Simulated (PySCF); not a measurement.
# C2H7N (dimethylamine), step by step

We compute a geometry optimisation (HF-D3(BJ)/DZVP), then vibrational wavenumbers, then a single-point energy (MP2/aug-pcseg-1), then the excited states (ADC(2)/6-31+G*) of C2H7N (dimethylamine). Input form: a Python script.

The calculation is run with PySCF 2.14.0.

**What was measured.**

NIST CCCBDB quotes, for the gas: dipole moment 1.03 D.

How close the calculation comes is told below.

## Step 1: Starting point

The species is C2H7N (10 atoms), meant as a singlet with charge 0. As SMILES, `CNC`. All atoms were displaced at random from a relaxed shape. The run starts from this shape.

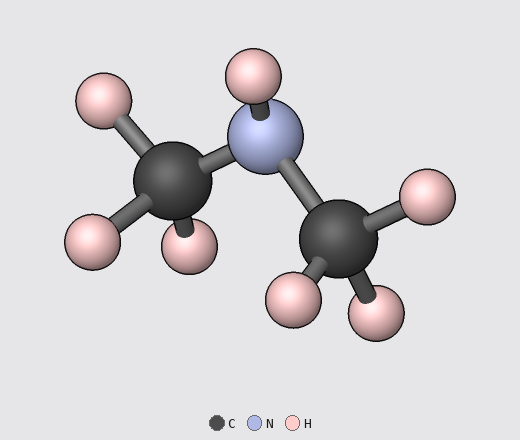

Viewed from a chosen angle; carbon dark grey, nitrogen light blue, hydrogen pink.

## Step 2: A structure relaxation at HF-D3(BJ)/DZVP (density fitting with cc-pvqz-jkfit) (run 1)

File run.py:

```python
# CNC
from pyscf import gto, scf
from pyscf.geomopt.geometric_solver import kernel as optimise

mol = gto.M(
    atom='''
C   -0.824128   0.449112  -0.677490
N   -0.386281  -0.216501   0.568493
C    0.785774  -0.484999   0.489987
H   -1.961534   0.783571  -0.604023
H   -0.688729  -0.362692  -1.615584
H   -0.291171   1.220803  -1.035444
H   -0.685975   0.481779   1.252550
H    1.086663  -1.276577  -0.275148
H    1.212309  -0.860536   1.521383
H    1.644589   0.377331   0.280273
''',
    verbose=3,
    basis='dzvp',
    max_memory=1860,
)

mf = scf.RHF(mol)
mf = mf.density_fit(auxbasis='cc-pvqz-jkfit')
mf.disp = 'd3bj'
converged, mol_eq = optimise(mf, maxsteps=100, convergence_set='GAU_TIGHT')
print('converged:', converged)
print(mol_eq.tostring())

mf.reset(mol_eq)
mol = mol_eq
mf.kernel()
energy = mf.e_tot
print('E = %.10f Eh' % energy)
```

Launch:

```console
OMP_NUM_THREADS=1 python run.py
```

The log of the run:

```text
convergence_set           GAU_TIGHT
[... 70 lines left out ...]
WARN: Mole.unit (angstrom) is changed to Bohr
[... 22 lines left out ...]
converged SCF energy = -134.270901774061
[... 62 lines left out ...]
converged SCF energy = -134.27916950901
[... 62 lines left out ...]
converged SCF energy = -134.279210542104
[... 62 lines left out ...]
converged SCF energy = -134.27921371534
[... 62 lines left out ...]
converged SCF energy = -134.279213721837
[... 53 lines left out ...]
Converged! =D
[... 1 line left out ...]
converged: True
C          -0.87463538        0.42483277       -0.73407029
N          -0.46433311       -0.15853168        0.51934264
C           0.93570228       -0.50437715        0.52019527
[... 6 lines of this table left out ...]
H           1.58387018        0.33787865        0.28215139
converged SCF energy = -134.279213722432
E = -134.2792137224 Eh
```

Run time: 18 s. Hardware: 1 thread of Arm Neoverse V1, shared host; peak memory 0.18 GiB.

Step by step:

```tsv
step	energy from the first frame kept (eV)	largest force (eV/Å)
0	0.0000	20.0089
1	-2.7630	4.7215
2	-2.9451	1.3160
3	-2.9806	0.5903
4	-2.9880	0.1512
5	-2.9888	0.0480
6	-2.9890	0.0315
7	-2.9891	0.0217
8	-2.9892	0.0211
9	-2.9892	0.0091
10	-2.9892	0.0013
11	-2.9892	0.0005
12	-2.9892	0.0003
13	-2.9892	0.0004
14	-2.9892	0.0003
15	-2.9892	0.0001
```

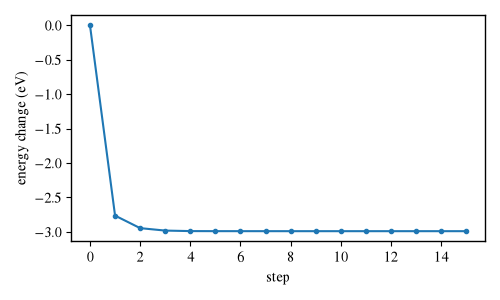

Energy along the run.

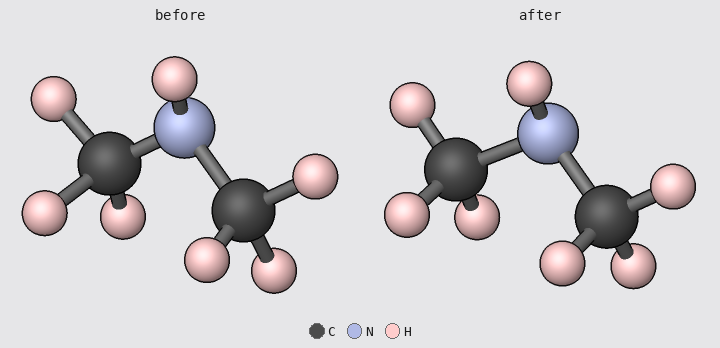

Before and after, at one scale.

After the run. Bond lengths: C1–N2 1.442 Å, N2–C3 1.442 Å, C1–H4 1.080 Å, C1–H5 1.081 Å, C1–H6 1.089 Å, N2–H7 0.998 Å, C3–H8 1.081 Å, C3–H9 1.080 Å, C3–H10 1.089 Å. Some angles: C1–N2–C3 111.9°, C1–N2–H7 109.4°, C3–N2–H7 109.4°, N2–C1–H4 109.9°, N2–C1–H5 109.1°, N2–C1–H6 113.1°, N2–C3–H8 109.1°, N2–C3–H9 109.9°, N2–C3–H10 113.1°, H4–C1–H5 108.1°.

## Step 3: The harmonic vibrations at HF-D3(BJ)/DZVP (density fitting with cc-pvqz-jkfit) (run 2)

File job.py:

```python
import numpy
from pyscf import gto, symm
from pyscf.hessian import thermo

mol = gto.Mole()
mol.atom = '''
C   -0.753235   0.487467  -0.829489
N   -0.342932  -0.095899   0.423924
C    1.057103  -0.441743   0.424775
H   -1.793320   0.774989  -0.778009
H   -0.647014  -0.249083  -1.613679
H   -0.163477   1.359696  -1.108021
H   -0.526430   0.547266   1.165255
H    1.231047  -1.213055  -0.312493
H    1.338513  -0.832518   1.391833
H    1.705269   0.400506   0.186711
'''
mol.charge = 0
mol.verbose = 3
mol.max_memory = 1860
mol.basis = 'dzvp'
mol.build()

myscf = mol.RHF()
myscf = myscf.density_fit(auxbasis='cc-pvqz-jkfit')
myscf.disp = 'd3bj'
myscf.kernel()

energy = myscf.e_tot
print('E = %.10f Eh' % energy)
hess = myscf.Hessian().kernel()
modes = thermo.harmonic_analysis(mol, hess)
print('frequencies (1/cm)', numpy.round(modes['freq_wavenumber'], 1))
symm.geom.TOLERANCE = 1e-3  # for the symmetry number
th = thermo.thermo(myscf, modes['freq_au'], 1200, 101325)
thermo.dump_thermo(mol, th)
```

Launch:

```console
OMP_NUM_THREADS=1 python job.py
```

The log of the run:

```text
converged SCF energy = -134.279213722445
E = -134.2792137224 Eh

WARN: DFTD3 does not support analytical Hessian, using finite difference

WARN: Mole.unit (angstrom) is changed to Bohr

frequencies (1/cm) [ 244.4  294.6  418.1  876.1 1028.5 1124.8 1200.3 1292.8 1315.  1392.
 1579.2 1611.  1629.4 1637.4 1648.1 1663.6 1666.2 3151.2 3160.  3255.5
 3258.5 3302.4 3304.1 3781.8]
temperature 1200.0000 [K]
pressure 101325.00 [Pa]
Rotational constants [GHz] 35.10432 9.58511 8.44064
Symmetry number 1
Zero-point energy (ZPE) 0.09986 [Eh]   262192.115 [J/mol]
                           tot       elec      trans        rot        vib
Entropy [J/mol/K]       422.071      0.000    185.189    110.472    126.410
Cv [J/mol/K]            159.631      0.000     12.472     12.472    134.688
Cp [J/mol/K]            167.946      0.000     20.786     12.472    134.688
Internal energy [J/mol]                     14966.028  14966.028 346644.235
Internal energy [Eh]   -134.13578  -134.27921
Enthalpy [J/mol]                            24943.380  14966.028 346644.235
Enthalpy [Eh]          -134.13198
Gibbs free energy [J/mol]                  -197283.626 -117600.565 194952.204
Gibbs free energy [Eh] -134.32489
```

It took 26 s on 1 thread of Arm Neoverse V1, shared host; peak memory 0.41 GiB.

## Step 4: A single-point energy at MP2/aug-pcseg-1 (COSMO acetonitrile) (run 3)

File input.py:

```python
from pyscf import gto, scf, mp, solvent

mol = gto.Mole()
mol.atom = '''
C   -0.874635   0.424833  -0.734070
N   -0.464333  -0.158532   0.519343
C    0.935702  -0.504377   0.520195
H   -1.914714   0.712376  -0.682581
H   -0.768437  -0.311725  -1.518256
H   -0.284864   1.297049  -1.012613
H   -0.647831   0.484633   1.260674
H    1.109651  -1.275671  -0.217090
H    1.217108  -0.895173   1.487245
H    1.583870   0.337879   0.282151
'''
mol.spin = 0
mol.verbose = 3
mol.basis = 'aug-pcseg-1'
mol.charge = 0
mol.max_memory = 1860
mol.build()

mf = scf.RHF(mol)
mf = mf.PCM()
mf.with_solvent.method = 'COSMO'
mf.with_solvent.eps = 35.688
mf.kernel()

pt = mp.MP2(mf, frozen=3).run()
e_final = pt.e_tot
print(f'total energy: {e_final:.8f} hartree')
```

Launch:

```console
OMP_NUM_THREADS=1 python input.py
```

The log of the run:

```text
WARN: PCM is an experimental feature. It is still in testing.
Features and APIs may be changed in the future.

converged SCF energy = -134.222572621864
E(RMP2) = -134.708868702343  E_corr = -0.48629608047858
E(SCS-RMP2) = -134.71033331439  E_corr = -0.487760692525074
total energy: -134.70886870 hartree
```

Wall time 26 s (1 thread of Arm Neoverse V1, shared host); peak memory 0.65 GiB.

## Step 5: The excited states at ADC(2)/6-31+G(d) (Cartesian functions, root kind ee) (run 4)

File calc.py:

```python
# CNC
from pyscf import gto, adc

mol = gto.Mole()
mol.atom = '''
C   -0.874635   0.424833  -0.734070
N   -0.464333  -0.158532   0.519343
C    0.935702  -0.504377   0.520195
H   -1.914714   0.712376  -0.682581
H   -0.768437  -0.311725  -1.518256
H   -0.284864   1.297049  -1.012613
H   -0.647831   0.484633   1.260674
H    1.109651  -1.275671  -0.217090
H    1.217108  -0.895173   1.487245
H    1.583870   0.337879   0.282151
'''
mol.max_memory = 1860
mol.basis = '6-31+g*'
mol.verbose = 3
mol.spin = 0
mol.cart = True
mol.build()

myscf = mol.RHF()
myscf.kernel()

myadc = adc.ADC(myscf, frozen=3)
myadc.method = 'adc(2)'

myadc.method_type = 'ee'
e, vec, osc, x = myadc.kernel(nroots=4)

roots = e * 27.211386
print('root  energy (eV)  strength')
for i, (w, f) in enumerate(zip(roots, osc), 1):
    print('%3d %10.4f %10.5f' % (i, w, f))
```

Launch:

```console
OMP_NUM_THREADS=1 python calc.py
```

The log of the run:

```text
converged SCF energy = -134.242317734057
MP2 correlation energy of reference state (a.u.) = -0.43096182
root  energy (eV)  strength
  1     5.4824    0.00017
  2     6.4450    0.04479
  3     6.6701    0.00431
  4     6.7144    0.07592
```

It took 12 s on 1 thread of Arm Neoverse V1, shared host; peak memory 0.48 GiB.

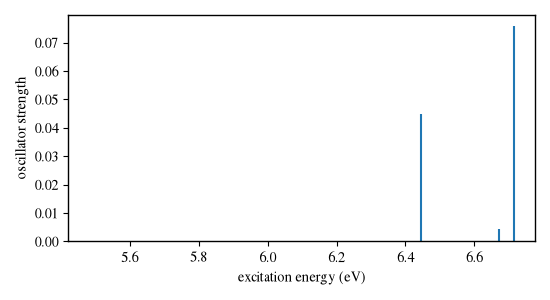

Vertical excitations as sticks.

The roots found:

```tsv
excited state	energy (eV)	strength
1	5.482	0.0002
2	6.445	0.0448
3	6.670	0.0043
4	6.714	0.0759
```

## Step 6: Results

```
                                                                      quantity              value
                                run 1, HF-D3(BJ)/DZVP: total energy at the end      -134.27921 Eh
                                          run 1, HF-D3(BJ)/DZVP: dipole moment             1.21 D
                                            run 1, HF-D3(BJ)/DZVP: HOMO energy          -10.08 eV
                                            run 1, HF-D3(BJ)/DZVP: LUMO energy            5.74 eV
                                          run 1, HF-D3(BJ)/DZVP: HOMO–LUMO gap           15.83 eV
                                      run 1, HF-D3(BJ)/DZVP: dispersion energy     -121.14 kJ/mol
                             run 2, HF-D3(BJ)/DZVP: lowest harmonic wavenumber           244 cm⁻¹
                            run 2, HF-D3(BJ)/DZVP: highest harmonic wavenumber          3782 cm⁻¹
                                      run 2, HF-D3(BJ)/DZVP: zero-point energy       262.2 kJ/mol
run 2, HF-D3(BJ)/DZVP: ideal-gas entropy at 1200 K (symmetry number 1 as used)  100.9 cal/(mol K)
                                          run 3, MP2/aug-pcseg-1: total energy      -134.70887 Eh
                  run 3, MP2/aug-pcseg-1: dipole moment (Hartree–Fock density)             1.53 D
                   run 3, MP2/aug-pcseg-1: HOMO energy (Hartree–Fock orbitals)          -10.08 eV
                   run 3, MP2/aug-pcseg-1: LUMO energy (Hartree–Fock orbitals)            0.96 eV
                 run 3, MP2/aug-pcseg-1: HOMO–LUMO gap (Hartree–Fock orbitals)           11.04 eV
           run 3, MP2/aug-pcseg-1: correlation energy (3 core orbitals frozen)         -486.3 mEh
                            run 3, MP2/aug-pcseg-1: solvent term in the energy       -15.8 kJ/mol
                   run 4, ADC(2)/6-31+G*: dipole moment (Hartree–Fock density)             1.24 D
                    run 4, ADC(2)/6-31+G*: HOMO energy (Hartree–Fock orbitals)           -9.99 eV
                    run 4, ADC(2)/6-31+G*: LUMO energy (Hartree–Fock orbitals)            2.24 eV
                  run 4, ADC(2)/6-31+G*: HOMO–LUMO gap (Hartree–Fock orbitals)           12.22 eV
            run 4, ADC(2)/6-31+G*: correlation energy (3 core orbitals frozen)         -431.0 mEh
                               run 4, ADC(2)/6-31+G*: lowest excitation energy            5.48 eV
```

In words: The optimisation (run 1, HF-D3(BJ)/DZVP) took 15 steps and changed the energy by -2.989 eV. Mulliken charges (run 1, HF-D3(BJ)/DZVP) run from -0.60 on N2 to +0.35 on H7. All 24 modes (run 2, HF-D3(BJ)/DZVP) are real, so the shape is a minimum at this level. At HF-D3(BJ)/DZVP: The measured dipole moment is 1.03 D (NIST CCCBDB); the computed value is 0.18 D (17 %) too high. The brightest of the 4 transitions from the ground state lies at 6.71 eV (185 nm, f = 0.076); the lowest, at 5.48 eV, has f = 0.000.
